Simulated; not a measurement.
Run report: Si₃NH₉ClF, geometry relaxation (part 1 of 2)

The run: geometry relaxation of Si₃NH₉ClF. Method and program: RKS PBE0-D4/def2-TZVP.

The geometry is a transition state displaced along its imaginary mode. The reaction was set up to form Si1–F7 and Cl2–H6 and to break Si1–Cl2 and H6–F7 (atoms counted from 1 in the order of the input); sticks are drawn by distance alone. Figures and captions count atoms from 1; the log counts them from 0 in places.

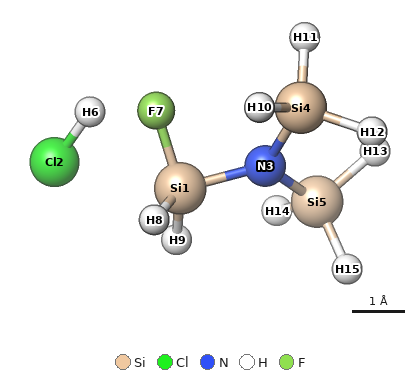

The input geometry (ball-and-stick view, seen at a tilt; atoms are numbered from 1 in the order of the input). Bond lengths as drawn: Cl–H 1.35 Å, F–Si 1.60 Å, H–Si 1.45 to 1.51 Å and N–Si 1.71 to 1.75 Å.

Input file:
```yaml
crystal:
  periodic: [false, false, false]
  atoms:
    - {symbol: Si, position_ang: [0.563743, 1.052339, 0.571577]}
    - {symbol: Cl, position_ang: [3.178426, 1.640671, 1.079967]}
    - {symbol: N, position_ang: [-0.383154, -0.123643, -0.222723]}
    - {symbol: Si, position_ang: [-1.218364, -1.312563, 0.745780]}
    - {symbol: Si, position_ang: [-0.579974, -0.133160, -1.948917]}
    - {symbol: H, position_ang: [2.600538, 0.535863, 1.601143]}
    - {symbol: F, position_ang: [1.196751, -0.006868, 1.594961]}
    - {symbol: H, position_ang: [-0.004349, 1.954610, 1.556588]}
    - {symbol: H, position_ang: [0.989585, 1.829576, -0.648349]}
    - {symbol: H, position_ang: [-1.386461, -0.803829, 2.115678]}
    - {symbol: H, position_ang: [-0.488306, -2.596644, 0.755049]}
    - {symbol: H, position_ang: [-2.547746, -1.525622, 0.123680]}
    - {symbol: H, position_ang: [-0.945268, -1.540254, -2.323520]}
    - {symbol: H, position_ang: [0.695852, 0.253021, -2.612636]}
    - {symbol: H, position_ang: [-1.671271, 0.776504, -2.388279]}
basis:
  gaussian: {orbitals: def2-TZVP}
hamiltonian: {xc: pbe0, dispersion: d4}
relax: {f_tol: 0.005, max_steps: 200}
```

Run on 4 CPU threads and a GPU, shared host.

Launch command:
```bash
dft run in.yaml --threads 4 --pin off --events-out ev --progress --plain --max-ram 66560MiB --backend cuda --devices 0, --max-vram 37GiB
```

What the program printed:
```
Functional definition: PBE0
  name "PBE0"
  cite "Adamo & Barone, J. Chem. Phys. 110, 6158 (1999) doi:10.1063/1.478522"
  cite "Perdew, Burke & Ernzerhof, Phys. Rev. Lett. 77, 3865 (1996) doi:10.1103/PhysRevLett.77.3865"
  parent pbe
  parameter a = 0.25
  parameter kappa = 0.804
  parameter beta = 0.06672455060314922
  exchange = (1 - a)*pbe_x(kappa = kappa, mu = beta*pi^2/3) + a*exact_x
  correlation = pbe_c(beta = beta)
1779 factors; their error is unknown
mean field evaluation 1: about -40488.3480 eV, gradient 6.5e1 eV
mean field evaluation 2: about -40472.3332 eV, gradient 1.0e2 eV
mean field evaluation 4: about -40495.7409 eV, gradient 5.8e0 eV
mean field evaluation 8: about -40495.7899 eV, gradient 3.7e-1 eV
mean field evaluation 16: about -40495.9402 eV, gradient 1.3e-4 eV
mean field -40495.94015390 eV, -1488.1983515216 hartree, gradient 3.4e-5 eV, S^2 0.000000; 0 other end points of the search recorded, 0 dependent functions left out
the calculation of the forces begins
reference -40495.94019595 eV, -1488.1983530669 hartree; 42, 42 occupied and 222, 222 virtual orbitals, 1779 factors
relax step   1: F+E_penalty+E_count = -40496.32719905 eV  Δ(F+E_penalty+E_count) = +0.000e0 eV  max|allowed force component| = 1.837e0 eV/Å  Δτ_max = 0.0000 Å  (28 SCF iters, accepted)
these checks for a lower state are left out or cut short: starts, cluster_reference, orbital_swaps, neighbouring_geometries, increment
1779 factors; their error is unknown
mean field -40496.36151240 eV, -1488.2138361611 hartree, gradient 9.2e-6 eV, S^2 0.000000; 0 other end points of the search recorded, 0 dependent functions left out
[... from here on the field's lines of each further geometry are left out, up to the last ...]
relax step   2: F+E_penalty+E_count = -40496.73979295 eV  Δ(F+E_penalty+E_count) = -4.126e-1 eV  max|allowed force component| = 1.085e0 eV/Å  Δτ_max = 0.1949 Å  (31 SCF iters, accepted)
relax step   3: F+E_penalty+E_count = -40497.10128271 eV  Δ(F+E_penalty+E_count) = -3.615e-1 eV  max|allowed force component| = 5.083e-1 eV/Å  Δτ_max = 0.1927 Å  (30 SCF iters, accepted)
relax step   4: F+E_penalty+E_count = -40497.29076057 eV  Δ(F+E_penalty+E_count) = -1.895e-1 eV  max|allowed force component| = 5.431e-1 eV/Å  Δτ_max = 0.1950 Å  (29 SCF iters, accepted)
relax step   5: F+E_penalty+E_count = -40497.38239997 eV  Δ(F+E_penalty+E_count) = -9.164e-2 eV  max|allowed force component| = 3.910e-1 eV/Å  Δτ_max = 0.1948 Å  (29 SCF iters, accepted)
relax step   6: F+E_penalty+E_count = -40497.42312901 eV  Δ(F+E_penalty+E_count) = -4.073e-2 eV  max|allowed force component| = 2.571e-1 eV/Å  Δτ_max = 0.2000 Å  (30 SCF iters, accepted)
relax step   7: F+E_penalty+E_count = -40497.44251353 eV  Δ(F+E_penalty+E_count) = -1.938e-2 eV  max|allowed force component| = 1.923e-1 eV/Å  Δτ_max = 0.2000 Å  (29 SCF iters, accepted)
relax step   8: F+E_penalty+E_count = -40497.44854993 eV  Δ(F+E_penalty+E_count) = -6.036e-3 eV  max|allowed force component| = 5.810e-1 eV/Å  Δτ_max = 0.1950 Å  (30 SCF iters, accepted)
relax step   9: F+E_penalty+E_count = -40497.46237796 eV  Δ(F+E_penalty+E_count) = -1.383e-2 eV  max|allowed force component| = 1.601e-1 eV/Å  Δτ_max = 0.1108 Å  (29 SCF iters, accepted)
relax step  10: F+E_penalty+E_count = -40497.46730940 eV  Δ(F+E_penalty+E_count) = -4.931e-3 eV  max|allowed force component| = 9.873e-2 eV/Å  Δτ_max = 0.0646 Å  (29 SCF iters, accepted)
relax step  11: F+E_penalty+E_count = -40497.47076062 eV  Δ(F+E_penalty+E_count) = -3.451e-3 eV  max|allowed force component| = 2.595e-1 eV/Å  Δτ_max = 0.1432 Å  (29 SCF iters, accepted)
relax step  12: F+E_penalty+E_count = -40497.47426630 eV  Δ(F+E_penalty+E_count) = -3.506e-3 eV  max|allowed force component| = 6.682e-2 eV/Å  Δτ_max = 0.0429 Å  (30 SCF iters, accepted)
relax step  13: F+E_penalty+E_count = -40497.47618201 eV  Δ(F+E_penalty+E_count) = -1.916e-3 eV  max|allowed force component| = 2.538e-2 eV/Å  Δτ_max = 0.0503 Å  (29 SCF iters, accepted)
relax step  14: F+E_penalty+E_count = -40497.47710123 eV  Δ(F+E_penalty+E_count) = -9.192e-4 eV  max|allowed force component| = 4.086e-2 eV/Å  Δτ_max = 0.0974 Å  (29 SCF iters, accepted)
relax step  15: F+E_penalty+E_count = -40497.47743741 eV  Δ(F+E_penalty+E_count) = -3.362e-4 eV  max|allowed force component| = 4.476e-2 eV/Å  Δτ_max = 0.0462 Å  (29 SCF iters, accepted)
relax step  16: F+E_penalty+E_count = -40497.47774802 eV  Δ(F+E_penalty+E_count) = -3.106e-4 eV  max|allowed force component| = 3.283e-2 eV/Å  Δτ_max = 0.0302 Å  (31 SCF iters, accepted)
relax step  17: F+E_penalty+E_count = -40497.47838592 eV  Δ(F+E_penalty+E_count) = -6.379e-4 eV  max|allowed force component| = 2.993e-2 eV/Å  Δτ_max = 0.1053 Å  (29 SCF iters, accepted)
relax step  18: F+E_penalty+E_count = -40497.47899495 eV  Δ(F+E_penalty+E_count) = -6.090e-4 eV  max|allowed force component| = 1.621e-1 eV/Å  Δτ_max = 0.1936 Å  (29 SCF iters, accepted)
relax step  19: F+E_penalty+E_count = -40497.47994168 eV  Δ(F+E_penalty+E_count) = -9.467e-4 eV  max|allowed force component| = 6.566e-2 eV/Å  Δτ_max = 0.0814 Å  (29 SCF iters, accepted)
relax step  20: F+E_penalty+E_count = -40497.48154350 eV  Δ(F+E_penalty+E_count) = -1.602e-3 eV  max|allowed force component| = 6.204e-2 eV/Å  Δτ_max = 0.1870 Å  (29 SCF iters, accepted)
relax step  21: F+E_penalty+E_count = -40497.48179640 eV  Δ(F+E_penalty+E_count) = -2.529e-4 eV  max|allowed force component| = 3.360e-1 eV/Å  Δτ_max = 0.1935 Å  (29 SCF iters, accepted)
relax step  22: F+E_penalty+E_count = -40497.48505461 eV  Δ(F+E_penalty+E_count) = -3.258e-3 eV  max|allowed force component| = 1.092e-1 eV/Å  Δτ_max = 0.0665 Å  (30 SCF iters, accepted)
relax step  23: F+E_penalty+E_count = -40497.48648058 eV  Δ(F+E_penalty+E_count) = -1.426e-3 eV  max|allowed force component| = 4.576e-2 eV/Å  Δτ_max = 0.0527 Å  (30 SCF iters, accepted)
relax step  24: F+E_penalty+E_count = -40497.48949952 eV  Δ(F+E_penalty+E_count) = -3.019e-3 eV  max|allowed force component| = 7.629e-2 eV/Å  Δτ_max = 0.1961 Å  (29 SCF iters, accepted)
relax step  25: F+E_penalty+E_count = -40497.49169347 eV  Δ(F+E_penalty+E_count) = -2.194e-3 eV  max|allowed force component| = 1.780e-1 eV/Å  Δτ_max = 0.1944 Å  (30 SCF iters, accepted)
relax step  26: F+E_penalty+E_count = -40497.49376499 eV  Δ(F+E_penalty+E_count) = -2.072e-3 eV  max|allowed force component| = 9.852e-2 eV/Å  Δτ_max = 0.1969 Å  (29 SCF iters, accepted)
relax step  27: F+E_penalty+E_count = -40497.49407759 eV  Δ(F+E_penalty+E_count) = -3.126e-4 eV  max|allowed force component| = 1.816e-1 eV/Å  Δτ_max = 0.1249 Å  (30 SCF iters, accepted)
relax step  28: F+E_penalty+E_count = -40497.49611480 eV  Δ(F+E_penalty+E_count) = -2.037e-3 eV  max|allowed force component| = 1.108e-2 eV/Å  Δτ_max = 0.0471 Å  (30 SCF iters, accepted)
relax step  29: F+E_penalty+E_count = -40497.49518721 eV  Δ(F+E_penalty+E_count) = +9.276e-4 eV  max|allowed force component| = 6.509e-2 eV/Å  Δτ_max = 0.0126 Å  (30 SCF iters, rejected (line search))
relax step  30: F+E_penalty+E_count = -40497.49622308 eV  Δ(F+E_penalty+E_count) = -1.083e-4 eV  max|allowed force component| = 4.357e-3 eV/Å  Δτ_max = 0.0061 Å  (23 SCF iters, accepted)
relax step  31: F+E_penalty+E_count = -40497.49717776 eV  Δ(F+E_penalty+E_count) = -9.547e-4 eV  max|allowed force component| = 2.229e-2 eV/Å  Δτ_max = 0.0974 Å  (29 SCF iters, accepted)
relax step  32: F+E_penalty+E_count = -40497.49816100 eV  Δ(F+E_penalty+E_count) = -9.832e-4 eV  max|allowed force component| = 1.005e-1 eV/Å  Δτ_max = 0.1467 Å  (30 SCF iters, accepted)
relax step  33: F+E_penalty+E_count = -40497.49892228 eV  Δ(F+E_penalty+E_count) = -7.613e-4 eV  max|allowed force component| = 1.197e-1 eV/Å  Δτ_max = 0.0926 Å  (29 SCF iters, accepted)
relax step  34: F+E_penalty+E_count = -40497.50017125 eV  Δ(F+E_penalty+E_count) = -1.249e-3 eV  max|allowed force component| = 1.820e-1 eV/Å  Δτ_max = 0.1442 Å  (29 SCF iters, accepted)
relax step  35: F+E_penalty+E_count = -40497.50119154 eV  Δ(F+E_penalty+E_count) = -1.020e-3 eV  max|allowed force component| = 1.863e-1 eV/Å  Δτ_max = 0.0929 Å  (29 SCF iters, accepted)
relax step  36: F+E_penalty+E_count = -40497.50272059 eV  Δ(F+E_penalty+E_count) = -1.529e-3 eV  max|allowed force component| = 1.937e-1 eV/Å  Δτ_max = 0.0944 Å  (30 SCF iters, accepted)
relax step  37: F+E_penalty+E_count = -40497.50647318 eV  Δ(F+E_penalty+E_count) = -3.753e-3 eV  max|allowed force component| = 1.406e-1 eV/Å  Δτ_max = 0.1946 Å  (30 SCF iters, accepted)
relax step  38: F+E_penalty+E_count = -40497.51019348 eV  Δ(F+E_penalty+E_count) = -3.720e-3 eV  max|allowed force component| = 1.470e-1 eV/Å  Δτ_max = 0.1943 Å  (30 SCF iters, accepted)
relax step  39: F+E_penalty+E_count = -40497.51386784 eV  Δ(F+E_penalty+E_count) = -3.674e-3 eV  max|allowed force component| = 1.758e-1 eV/Å  Δτ_max = 0.1914 Å  (29 SCF iters, accepted)
relax step  40: F+E_penalty+E_count = -40497.51800926 eV  Δ(F+E_penalty+E_count) = -4.141e-3 eV  max|allowed force component| = 2.235e-1 eV/Å  Δτ_max = 0.1950 Å  (29 SCF iters, accepted)
relax step  41: F+E_penalty+E_count = -40497.52374620 eV  Δ(F+E_penalty+E_count) = -5.737e-3 eV  max|allowed force component| = 2.049e-1 eV/Å  Δτ_max = 0.1940 Å  (30 SCF iters, accepted)
relax step  42: F+E_penalty+E_count = -40497.52908768 eV  Δ(F+E_penalty+E_count) = -5.341e-3 eV  max|allowed force component| = 1.680e-1 eV/Å  Δτ_max = 0.1953 Å  (29 SCF iters, accepted)
relax step  43: F+E_penalty+E_count = -40497.52896423 eV  Δ(F+E_penalty+E_count) = +1.234e-4 eV  max|allowed force component| = 3.545e-1 eV/Å  Δτ_max = 0.1946 Å  (29 SCF iters, rejected (line search))
relax step  44: F+E_penalty+E_count = -40497.52916352 eV  Δ(F+E_penalty+E_count) = -7.584e-5 eV  max|allowed force component| = 1.674e-1 eV/Å  Δτ_max = 0.0973 Å  (29 SCF iters, accepted)
relax step  45: F+E_penalty+E_count = -40497.53377409 eV  Δ(F+E_penalty+E_count) = -4.611e-3 eV  max|allowed force component| = 2.707e-2 eV/Å  Δτ_max = 0.0530 Å  (30 SCF iters, accepted)
relax step  46: F+E_penalty+E_count = -40497.53432920 eV  Δ(F+E_penalty+E_count) = -5.551e-4 eV  max|allowed force component| = 2.398e-2 eV/Å  Δτ_max = 0.0321 Å  (30 SCF iters, accepted)
relax step  47: F+E_penalty+E_count = -40497.53449577 eV  Δ(F+E_penalty+E_count) = -1.666e-4 eV  max|allowed force component| = 1.766e-2 eV/Å  Δτ_max = 0.0774 Å  (29 SCF iters, accepted)
relax step  48: F+E_penalty+E_count = -40497.53465397 eV  Δ(F+E_penalty+E_count) = -1.582e-4 eV  max|allowed force component| = 1.796e-2 eV/Å  Δτ_max = 0.0338 Å  (30 SCF iters, accepted)
relax step  49: F+E_penalty+E_count = -40497.53474219 eV  Δ(F+E_penalty+E_count) = -8.822e-5 eV  max|allowed force component| = 5.617e-3 eV/Å  Δτ_max = 0.0113 Å  (31 SCF iters, accepted)
relax step  50: F+E_penalty+E_count = -40497.53486926 eV  Δ(F+E_penalty+E_count) = -1.271e-4 eV  max|allowed force component| = 2.134e-2 eV/Å  Δτ_max = 0.0444 Å  (29 SCF iters, accepted)
relax step  51: F+E_penalty+E_count = -40497.53491838 eV  Δ(F+E_penalty+E_count) = -4.912e-5 eV  max|allowed force component| = 5.282e-3 eV/Å  Δτ_max = 0.0140 Å  (31 SCF iters, accepted)
relax step  52: F+E_penalty+E_count = -40497.53494131 eV  Δ(F+E_penalty+E_count) = -2.294e-5 eV  max|allowed force component| = 5.089e-3 eV/Å  Δτ_max = 0.0082 Å  (24 SCF iters, accepted)
relax step  53: F+E_penalty+E_count = -40497.53496451 eV  Δ(F+E_penalty+E_count) = -2.320e-5 eV  max|allowed force component| = 8.653e-3 eV/Å  Δτ_max = 0.0091 Å  (24 SCF iters, accepted)
relax step  54: F+E_penalty+E_count = -40497.53498348 eV  Δ(F+E_penalty+E_count) = -1.897e-5 eV  max|allowed force component| = 6.463e-3 eV/Å  Δτ_max = 0.0143 Å  (31 SCF iters, accepted)
relax step  55: F+E_penalty+E_count = -40497.53499645 eV  Δ(F+E_penalty+E_count) = -1.297e-5 eV  max|allowed force component| = 5.840e-3 eV/Å  Δτ_max = 0.0140 Å  (31 SCF iters, accepted)
the calculation of the forces begins
reference -40497.14290661 eV, -1488.2425518684 hartree; 42, 42 occupied and 222, 222 virtual orbitals, 1779 factors
relax step  56: F+E_penalty+E_count = -40497.53500371 eV  Δ(F+E_penalty+E_count) = -7.256e-6 eV  max|allowed force component| = 4.742e-3 eV/Å  Δτ_max = 0.0047 Å  (23 SCF iters, accepted)
1779 factors; their error is unknown
mean field evaluation 416: about -40497.1429 eV, gradient 1.0e-4 eV
```

The PBE0-D4/def2-TZVP run behind this (15 atoms in its input) needed 2.1 min on one NVIDIA H100 GPU, with 4 threads of AMD EPYC 7R13. The machine and GPU were shared, and the program was a development build.
